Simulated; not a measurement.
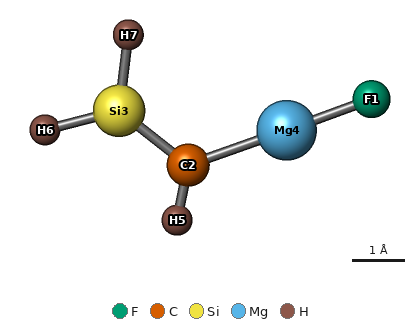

Fig. 1: The structure as given in the input (ball-and-stick view, seen at a tilt; atoms are numbered from 1 in the order of the input). Sticks mark near contacts.

## Single-point calculation, with input and output: CH₃FMgSi

The run: single-point calculation of CH₃FMgSi. Method and program: RKS PBE0-D4/def2-TZVPP.

The geometry comes from this level: PBE0-D4/def2-TZVP.

The input
```yaml
crystal:
  periodic: [false, false, false]
  atoms:
    - {symbol: F, position_ang: [-1.174831, 0.124901, -3.909774]}
    - {symbol: C, position_ang: [0.133566, -0.273526, -0.380953]}
    - {symbol: Si, position_ang: [-0.220406, 0.852163, 0.842188]}
    - {symbol: Mg, position_ang: [-0.562430, -0.068977, -2.274296]}
    - {symbol: H, position_ang: [0.758597, -1.120450, -0.097851]}
    - {symbol: H, position_ang: [0.226527, 0.812097, 2.258546]}
    - {symbol: H, position_ang: [-1.062246, 2.042781, 0.565527]}
basis:
  gaussian: {orbitals: def2-TZVPP}
hamiltonian: {xc: pbe0, dispersion: d4}
output: {orbitals: {seedname: orbitals}}
```

Machine: 2 threads of Intel Xeon @ 2.50GHz, 11 GiB of memory available, shared host.

Run as:
```bash
dft run in.yaml --threads 2 --pin off --events-out ev --progress --plain --max-ram 4352MiB
```

Log
```
Functional definition: PBE0
  name "PBE0"
  cite "Adamo & Barone, J. Chem. Phys. 110, 6158 (1999) doi:10.1063/1.478522"
  cite "Perdew, Burke & Ernzerhof, Phys. Rev. Lett. 77, 3865 (1996) doi:10.1103/PhysRevLett.77.3865"
  parent pbe
  parameter a = 0.25
  parameter kappa = 0.804
  parameter beta = 0.06672455060314922
  exchange = (1 - a)*pbe_x(kappa = kappa, mu = beta*pi^2/3) + a*exact_x
  correlation = pbe_c(beta = beta)
1092 factors; their error is unknown
mean field evaluation 1: about -17103.6645 eV, gradient 7.7e1 eV
mean field evaluation 2: about -17067.7130 eV, gradient 1.3e2 eV
mean field evaluation 4: about -17116.5696 eV, gradient 6.1e0 eV
mean field evaluation 8: about -17116.6798 eV, gradient 1.9e-1 eV
mean field evaluation 16: about -17116.7289 eV, gradient 4.5e-5 eV
mean field -17116.72889710 eV, -629.0281848328 hartree, gradient 4.5e-5 eV, S^2 0.000000; 0 other end points of the search recorded, 0 dependent functions left out
reference -17116.72893465 eV, -629.0281862126 hartree; 22, 22 occupied and 156, 156 virtual orbitals, 1092 factors
Total energy: -17116.84032919 eV, -629.0322798867 hartree
```

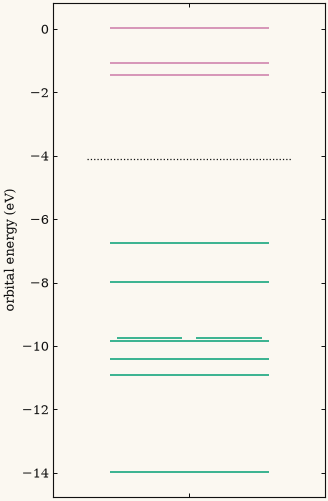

Fig. 2: Orbital energies near the frontier; the dotted line parts filled from empty levels, and levels within 0.02 eV of each other stand side by side. Highest filled −6.74 eV, lowest empty −1.45 eV, 5.29 eV apart.

Summary

| quantity | value |
| --- | --- |
| outcome | converged |
| total energy | −17116.8403 eV |
| mean-field energy | −17116.7289 eV |
| dispersion energy | −0.1114 eV |
| SCF solution under orbital rotations | stable |
| HOMO | −6.74 eV |
| LUMO | −1.45 eV |
| wall time | 4.1 s (CPU time 7.9 s) |
| peak memory | 0.35 GiB |
